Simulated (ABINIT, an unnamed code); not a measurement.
# KBr (Pm-3m): Bethe-Salpeter spectra with ABINIT, part 3 of 3

Aim: the absorption spectrum of KBr (Pm-3m) with electron-hole interaction, and what each part of the kernel does.

ABINIT 10.8.3.22 (patched build) and the unnamed code; LDA and many-body steps on it, plane waves. Known limits of the many-body steps: not at the basis limit; no spin-orbit coupling; coarse k mesh; bindings not settled in the k mesh.

So far. Step 9 (Dielectric constant by perturbation theory): The field response gives a mean ε∞ of 2.90, which the model screening below takes as its input. Step 11 (Empty states on the mesh, 4×4×4 mesh, 22 bands): On this mesh the gap is 3.765 eV.

## 13. Empty states on the mesh, 4×4×4 mesh, 22 bands

This step: DFT, LDA, plane waves, norm-conserving pseudopotentials.

run.abi reads:

```
acell 3*1.0 Angstrom
rprim 
  4.043499000000 0.000000000000 0.000000000000
  0.000000000000 4.043499000000 0.000000000000
  0.000000000000 0.000000000000 4.043499000000
ntypat 2
znucl 19 35
natom 2
typat 1 2
xred 
  0.000000000000 0.000000000000 0.000000000000
  0.500000000000 0.500000000000 0.500000000000
pp_dirpath "pseudos"
pseudos "K.upf, Br.upf"
ecut 32
ngkpt 4 4 4
nshiftk 1
shiftk 0.11 0.21 0.31
kptopt 3
chksymbreak 0
iscf -2
irdden 1
istwfk *1
nband 22
nbdbuf 4
tolwfr 1e-09
nstep 60
prtvol 0
indata_prefix "in"
outdata_prefix "out"
tmpdata_prefix "tmp"
```

The run is started by

```bash
abinit run.abi > log
```

Numbers of over 12 decimals in the logs are rounded to 6 here.

Log:

```text
.Version 10.8.3.22 of ABINIT. v10.8.2 released Aug 2026.

 Symmetries : space group Pm -3 m (#221); Bravais cP (primitive cubic)
[... echo of the input left out ...]
== DATASET  1 ==================================================================
-   mpi_nproc: 1, omp_nthreads: -1 (-1 if OMP is not activated)

--- !DatasetInfo
iteration_state: {dtset: 1, }
dimensions: {natom: 2, nkpt: 64, mband: 22, nsppol: 1, nspinor: 1, nspden: 1, mpw: 3875, }
cutoff_energies: {ecut:  32.0, pawecutdg:  -1.0, }
[...]
-1.00642   -0.43842   -0.40456   -0.40435   -0.40358    0.01851    0.02249    0.02401
   0.17136    0.24378    0.24609    0.37931    0.38061    0.38654    0.47204    0.48028
   0.51457    0.53003    0.54331    0.61475    0.62825    0.64151
 prteigrs : prtvol=0 or 1, do not print more k-points.

== END DATASET(S) ==============================================================
================================================================================

 -outvars: echo values of variables after computation  --------
            nband          22
             nkpt          64
          spgroup         221
 [... the other variables as echoed above ...]

 Calculation completed.
```

This step gave:

```
gap                                                           : 3.765 eV
k of the valence top                                          : 0.0275, -0.4475, -0.4225
k of the conduction bottom                                    : 0.0275, 0.0525, 0.0775
least direct gap                                              : 4.010 eV
k points computed                                             : 64
lowest point of the top converged band, above the valence top : 11.30 eV
```

On this mesh the gap is 3.765 eV.

## 14. Denser, shifted k mesh (4×4×4)

This step: Bethe-Salpeter equation on LDA with a scissors shift, plane waves, norm-conserving pseudopotentials.

Edit run.abi of step 13 so:

```diff
@@ -20,10 +20,23 @@
 chksymbreak 0
-iscf -2
+istwfk *1
+occopt 1
+irdwfk 1
+optdriver 99
+bs_calctype 1
+mbpt_sciss 2.286 eV
+bs_loband 6
+nband 14
+bs_exchange_term 1
+bs_coulomb_term 21
+bs_coupling 0
+bs_algorithm 2
+bs_freq_mesh 0 12 0.1 eV
+zcut 0.15 eV
+ecuteps 3
+ecutwfn 16
+inclvkb 2
+mdf_epsinf 2.9
 irdden 1
-istwfk *1
-nband 22
-nbdbuf 4
-tolwfr 1e-09
-nstep 60
-prtvol 0
+bs_haydock_niter 300
+bs_haydock_tol -0.02 0
 indata_prefix "in"
```

The run is started by

```bash
abinit run.abi > log
```

Log:

```text
.Version 10.8.3.22 of ABINIT. v10.8.2 released Aug 2026.

 Symmetries : space group Pm -3 m (#221); Bravais cP (primitive cubic)
[... echo of the input left out ...]
== DATASET  1 ==================================================================
-   mpi_nproc: 1, omp_nthreads: -1 (-1 if OMP is not activated)

--- !DatasetInfo
iteration_state: {dtset: 1, }
dimensions: {natom: 2, nkpt: 64, mband: 14, nsppol: 1, nspinor: 1, nspden: 1, mpw: 1378, }
cutoff_energies: {ecut:  16.0, pawecutdg:  -1.0, }
[...]
0.1000   2.6688   0.0011   2.2529   0.0005   2.4993   0.0008
   0.2000   2.6699   0.0023   2.2533   0.0009   2.5001   0.0016
[...]
0.8000   2.6931   0.0095   2.2624   0.0037   2.5168   0.0068
   0.9000   2.6998   0.0108   2.2650   0.0041   2.5216   0.0077

== END DATASET(S) ==============================================================
================================================================================

 -outvars: echo values of variables after computation  --------
           etotal      0.0000000000E+00
            nband          14
             nkpt          64
          spgroup         221
 [... the other variables as echoed above ...]

 Calculation completed.
```

Numbers from this step:

```
direct gap of the transition levels : 6.295 eV
transitions in the window           : 1152
Coulomb term of one mesh cell       : 0.8724 eV
```

## 15. Negative scissors

Edit run.abi of step 14 so:

```diff
@@ -15,6 +15,6 @@
 ecut 32
-ngkpt 4 4 4
+ngkpt 2 2 2
 nshiftk 1
-shiftk 0.11 0.21 0.31
-kptopt 3
+shiftk 0 0 0
+kptopt 1
 chksymbreak 0
@@ -25,18 +25,15 @@
 bs_calctype 1
-mbpt_sciss 2.286 eV
+mbpt_sciss -3.0 eV
 bs_loband 6
-nband 14
+nband 10
 bs_exchange_term 1
-bs_coulomb_term 21
+bs_coulomb_term 11
 bs_coupling 0
-bs_algorithm 2
-bs_freq_mesh 0 12 0.1 eV
+bs_algorithm 1
+bs_freq_mesh 0 4 0.05 eV
 zcut 0.15 eV
-ecuteps 3
+ecuteps 3.6
 ecutwfn 16
 inclvkb 2
-mdf_epsinf 2.9
-irdden 1
-bs_haydock_niter 300
-bs_haydock_tol -0.02 0
+irdscr 1
 indata_prefix "in"
```

The run is started by

```bash
abinit run.abi > log
```

Log:

```text
.Version 10.8.3.22 of ABINIT. v10.8.2 released Aug 2026.

 Symmetries : space group Pm -3 m (#221); Bravais cP (primitive cubic)
[... echo of the input left out ...]
== DATASET  1 ==================================================================
-   mpi_nproc: 1, omp_nthreads: -1 (-1 if OMP is not activated)

--- !DatasetInfo
iteration_state: {dtset: 1, }
dimensions: {natom: 2, nkpt: 4, mband: 10, nsppol: 1, nspinor: 1, nspden: 1, mpw: 1406, }
cutoff_energies: {ecut:  16.0, pawecutdg:  -1.0, }
electrons: {nelect:   1.60000000E+01, charge:   0.00000000E+00, occopt:   1.00000000E+00, tsmear:   1.00000000E-02, }

 Exciton: Calculation of dielectric properties by solving the Bethe-Salpeter equation
 in frequency domain and reciprocal space on a transitions basis set.
 Based on a program developed by L. Reining, V. Olevano, F. Sottile,
 S. Albrecht, and G. Onida. Incorporated in ABINIT by M. Giantomassi.

.Using double precision arithmetic ; gwpc =  8

[... cell and pseudopotentials left out ...]
--------------------------------------------------------------------------------

 ==== K-mesh for the wavefunctions ====
 Number of points in the irreducible wedge :     4
[... list of points left out ...]
 Together with 48 symmetry operations and time-reversal symmetry
 yields     8 points in the full Brillouin Zone.

 ==== Q-mesh for the screening function ====
 Number of points in the irreducible wedge :     4
[... list of points left out ...]
 Together with 48 symmetry operations and time-reversal symmetry
 yields     8 points in the full Brillouin Zone.

 vcoul_init : cutoff-mode = AUXILIARY_FUNCTION
 q-points for optical limit:   1
     1)      0.000010    0.000020    0.000030
 setmesh: FFT mesh size selected  =    20x   20x   20
[...]
q = (  0.000000  0.000000  1.216120) [r.l.u.]
 Number of electrons calculated from density =   15.9977; Expected =   16.0000
 average of density, n =  0.035858
 r_s =    1.8812
 omega_plasma =   18.2663 [eV]

. Writing resonant excitonic Hamiltonian on file out_BSR; file size=   0.00 [Gb].
 Direct diagonalization of the resonant excitonic Hamiltonian, Matrix size= 48
. Using LAPACK sequential version.
 Excitonic eigenvalues in eV up to n=   32
  -0.55683  -0.55662  -0.55579   0.70882   0.72601   0.73451   1.52171   1.52566
   1.55156   1.74363   1.83097   1.84891   2.10675   2.13114   2.13259   2.22326
   2.23181   2.23715   2.31013   2.32199   2.37268   2.41291   2.41311   2.41397
   2.95657   2.95657   2.95676   3.01675   3.01693   3.01694   3.37540   3.38100

 First excitonic eigenvalue=   -0.56 [eV]
 Last  excitonic eigenvalue=    4.83 [eV]

 GW  direct gap       0.74  0.00 [eV]
 EXC direct gap       0.56  0.00 [eV]
 EXC binding energy   0.19  0.00 [eV]

 Excitonic eigenvalues up to the GW energy gap [eV]
  4 (  0.71  0.00)
  5 (  0.73  0.00)
  6 (  0.73  0.00)

 Macroscopic dielectric function:
 omega [eV] <KS_RPA_nlf>  <GW_RPA_nlf>  <BSE>
   0.0000   2.9980   0.0000   6.9436   0.0000  -2.8633   0.0000
   0.0500   2.9982   0.0012   6.9573   0.0972  -2.9006  -0.3159
   0.1000   2.9989   0.0025   6.9987   0.1989  -3.0138  -0.6584
[...]
0.4000   3.0114   0.0102   7.9724   1.3505  -4.8536  -6.4237
   0.4500   3.0150   0.0115   8.2872   1.8023  -4.3002  -9.1194

 Writing KS-RPA macroscopic dielectric function without local fields to file: out_RPA_NLF_MDF
 Writing GW-RPA macroscopic dielectric function without local fields to file: out_GW_NLF_MDF
 Writing EXC Macroscopic dielectric function to file: out_EXC_MDF

== END DATASET(S) ==============================================================
================================================================================

 -outvars: echo values of variables after computation  --------
           etotal      0.0000000000E+00
            nband          10
             nkpt           4
          spgroup         221
 [... the other variables as echoed above ...]

 Calculation completed.
```

The run ended normally, though the input holds a fault or crude settings.

The fault put into this input: negative scissors.

## 16. The runs together

| run | mesh | transitions | broadening (eV) | direct gap (eV) | lowest state (eV) | binding (eV) | mesh cell's term (eV) | tallest peak (eV) | height |
| --- | --- | --- | --- | --- | --- | --- | --- | --- | --- |
| excitons | 2×2×2 | 96 | 0.15 | 6.027 | 4.726 | 1.301 | 1.404 | 4.70 | 14.9 |
| triplet (no exchange term) | 2×2×2 | 72 | 0.15 | 6.027 | 4.602 | 1.425 | 1.404 | - | - |
| beyond Tamm-Dancoff | 2×2×2 | 72 | 0.15 | 6.027 | 4.730 | 1.297 | 1.404 | 4.70 | 14.0 |
| RPA with local fields (no direct term) | 2×2×2 | 96 | 0.15 | 6.027 | - | - | - | 8.80 | 16.3 |
| model screening | 2×2×2 | 96 | 0.15 | 6.027 | - | - | 1.745 | 4.50 | 13.0 |
| denser, shifted k mesh (4×4×4) | 4×4×4 | 1152 | 0.15 | 6.295 | - | - | 0.872 | 7.80 | 5.52 |
| denser, shifted k mesh (4×4×4) | 4×4×4 | 1152 | 0.15 | 6.295 | - | - | 0.872 | 7.80 | 5.52 |

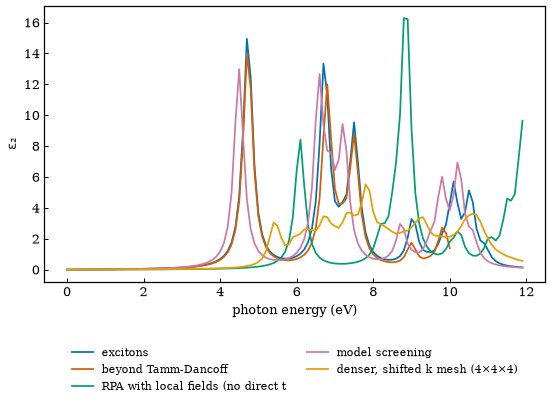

The spectra of the runs.

## 17. Results

```yaml
excitons: lowest state 4.726 eV (not settled in the k mesh)
triplet_no_exchange_term: lowest state 4.602 eV (not settled in the k mesh)
beyond_tamm_dancoff: lowest state 4.730 eV (not settled in the k mesh)
rpa_with_local_fields_no_direct_term: tallest peak 8.8 eV
model_screening: tallest peak 4.5 eV
denser_shifted_k_mesh_4x4x4: tallest peak 7.8 eV
denser_shifted_k_mesh_4x4x4: tallest peak 7.8 eV
```

**Reading.** On the 2×2×2 mesh the lowest exciton lies at 4.726 eV, 1.301 eV below the direct gap; one cell of the mesh carries a screened Coulomb term of 1.40 eV, so this binding is not shown settled. Triplet (no exchange term), against «excitons (2×2×2)»: the lowest state moves by −0.125 eV (keys changed: nband, bs_exchange_term and bs_freq_mesh). Triplets are dark. Beyond Tamm-Dancoff, against «excitons (2×2×2)»: the lowest state stays within 0.01 eV (keys changed: nband, bs_coupling and bs_freq_mesh). RPA with local fields (no direct term), against «excitons (2×2×2)»: the tallest peak goes from 4.70 eV to 8.80 eV (keys changed: bs_coulomb_term, bs_algorithm, bs_haydock_niter and bs_haydock_tol). Model screening, against «excitons (2×2×2)»: the tallest peak goes from 4.70 eV to 4.50 eV (keys changed: bs_coulomb_term, bs_algorithm, irdscr, mdf_epsinf, irdden, bs_haydock_niter and bs_haydock_tol). Denser, shifted k mesh (4×4×4), against «model screening (2×2×2)»: the tallest peak goes from 4.50 eV to 7.80 eV (keys changed: ngkpt, shiftk, kptopt, nband, ecuteps and the band window). Denser, shifted k mesh (4×4×4), against «denser, shifted k mesh (4×4×4)»: the tallest peak stays. For «beyond Tamm-Dancoff» the program prints the energy to 0.01 eV alone, so further digits and smaller shifts mean nothing. A rigid shift treats all transitions alike. In the G0W0 table the openings from the upper filled bands to the empty bands at the same k run from +2.32 to +2.99 eV (median +2.70), where the shift is +2.29 eV, so peaks stand off by such differences. Lines within a few meV of each other can be one level split by numerical noise, or distinct levels. Screening is static and electronic alone, and only transitions inside the band window count. The 2×2×2 mesh is coarse for this cell, which bears on the long-range parts of exchange and screening. The many-body steps are scalar-relativistic: spin-orbit coupling is not in them.

[Paths, hosts, dates, memory and timing lines, banners, echoed tables and standing remarks are left out of the program output.]

[Logs are printed without paths, hosts, clocks, repeated set-up lines and the standing remarks that a program may print on its own settings, such as how far it seeks lower states.]

[Runs of the session that timed out or met a known fault of the program may be left out.]

[Hosts, paths, dates, database ids (printed as entryN), source tags and the programs' standing remarks are cut or masked in the printed files.]

[G0W0 gaps are taken among the corrected bands and points alone; a level outside them can change the order at an edge.]

[Where the unnamed code stands beside ABINIT at settings called matched, ABINIT's density can come from a denser mesh and the files from another edition; pairs whose starting gaps differed by over 0.03 eV were left out, so agreement reads better than it is.]
